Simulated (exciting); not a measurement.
**A series of single points on Fe**

System: Fe (Im-3m, 1 atom in the cell).
Method: Kohn-Sham DFT of a periodic cell, PBEsol, all-electron LAPW+lo, shipped species files, spin-polarised (exciting sodium).

The 7 runs differ only in the geometry, by an even scaling of the cell at fixed fractional positions. The structure derives from an entry of the Crystallography Open Database.

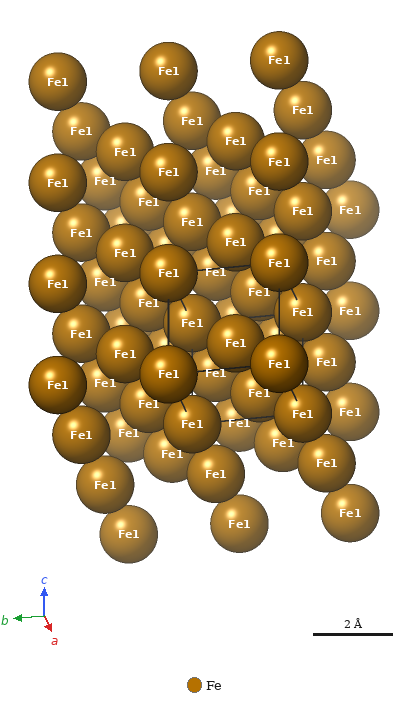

Figure 1. The structure of run 4 (spheres-only view of the cell 2 times as large as that of the calculation, set on its symmetry axes, repeated 3 × 2 × 3, seen at an oblique angle; atoms are numbered from 1 in the order of the input).

## Input of run 4
```
<input>
  <title>Fe</title>
  <structure speciespath="./" tshift="false">
    <crystal scale="1">
      <basevect>-2.726874797835 2.726874797835 2.726874797835</basevect>
      <basevect>2.726874797835 -2.726874797835 2.726874797835</basevect>
      <basevect>2.726874797835 2.726874797835 -2.726874797835</basevect>
    </crystal>
    <species speciesfile="Fe.xml" rmt="2">
      <atom coord="0.000000000000 0.000000000000 0.000000000000" bfcmt="0 0 -8"/>
    </species>
  </structure>
  <groundstate do="fromscratch" ngridk="13 13 13" rgkmax="9" gmaxvr="14" lmaxapw="10" lmaxmat="10" lmaxvr="8" xctype="GGA_PBE_SOL" stype="Fermi Dirac" swidth="0.00183747" nempty="20" ValenceRelativity="iora*" epsengy="1e-05" epspot="1e-05" maxscl="90" tforce="true" outputlevel="normal">
    <spin reducebf="0.5"/>
  </groundstate>
  <properties>
    <chargedensityplot>
      <plot3d>
        <box grid="13 13 13">
          <origin coord="0 0 0"/>
          <point coord="1 0 0"/>
          <point coord="0 1 0"/>
          <point coord="0 0 1"/>
        </box>
      </plot3d>
    </chargedensityplot>
    <elfplot>
      <plot3d>
        <box grid="13 13 13">
          <origin coord="0 0 0"/>
          <point coord="1 0 0"/>
          <point coord="0 1 0"/>
          <point coord="0 0 1"/>
        </box>
      </plot3d>
    </elfplot>
    <exccplot>
      <plot3d>
        <box grid="13 13 13">
          <origin coord="0 0 0"/>
          <point coord="1 0 0"/>
          <point coord="0 1 0"/>
          <point coord="0 0 1"/>
        </box>
      </plot3d>
    </exccplot>
  </properties>
</input>
```

Command:
```bash
OMP_NUM_THREADS=1 exciting_smp
```

Lattice vectors (Å) and fractional positions of run 4:
```
  -1.443000    1.443000    1.443000
   1.443000   -1.443000    1.443000
   1.443000    1.443000   -1.443000
Fe  0.000000  0.000000  0.000000
```

Run 2 has the same physical settings and fractional positions; its lattice vectors (Å) are:
```
  -1.423498    1.423498    1.423498
   1.423498   -1.423498    1.423498
   1.423498    1.423498   -1.423498
```

## Results, with one run withheld

```tsv
run	volume per atom (Å³)	free energy per atom, from the lowest run given (meV)
1	11.298	0.00
2	11.538	?
3	11.778	38.26
4	12.019	63.93
5	12.259	92.47
6	12.499	122.92
7	12.740	155.38
```

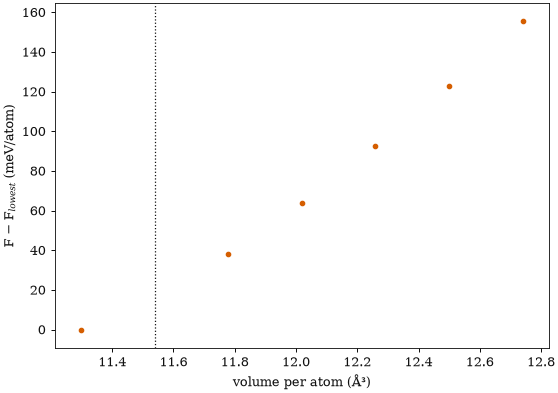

Figure 2. Free energy per atom of the runs given; the dotted line marks run 2.

Fit the runs given and predict run 2.

A cubic polynomial in V^(−2/3) (the Birch–Murnaghan form), fitted to the 6 runs given, misses them by at most 0.11 meV per atom. With x = V^(−2/3) − 0.18991 Å⁻², it reads F = 71.26 − 11090 x + 2.8851e+05 x² + 5.1237e+06 x³ (meV per atom). At run 2 it gives 16.67 meV per atom, and the run itself gives 16.83. The fit has no minimum inside this range.

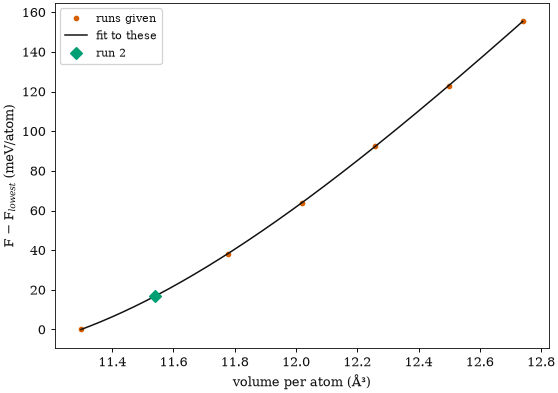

Figure 3. The fit and the withheld run.

## Some lines of the output (run 2)
```
[...]
 Fermi energy                               :         0.36895925
 DOS at Fermi energy (states/Ha/cell)       :        31.11724047
 Absolute change in total energy   (target) :  0.172042E-04  ( 0.100000E-04)
 Total energy                               :     -1271.64160481
 Fermi energy                               :         0.36895944
 DOS at Fermi energy (states/Ha/cell)       :        31.11708417
 Absolute change in total energy   (target) :  0.784947E-05  ( 0.100000E-04)
 Total energy                               :     -1271.64161119
 Fermi energy                               :         0.36895956
 DOS at Fermi energy (states/Ha/cell)       :        31.11697583
 Absolute change in total energy   (target) :  0.638510E-05  ( 0.100000E-04)
 Total energy                               :     -1271.64161000
 Fermi energy                               :         0.36895960
 DOS at Fermi energy (states/Ha/cell)       :        31.11694863
```

Notes: Points of doubt noted for this run: forces with spin.

Wall times: PBEsol equation of state (6 runs), 82 s to 1.7 min each; PBEsol single point, 3.4 min. They ran on one thread of Arm Neoverse V1. This isn't a like-for-like benchmark. The hosts were shared with other jobs, which can slow a run.
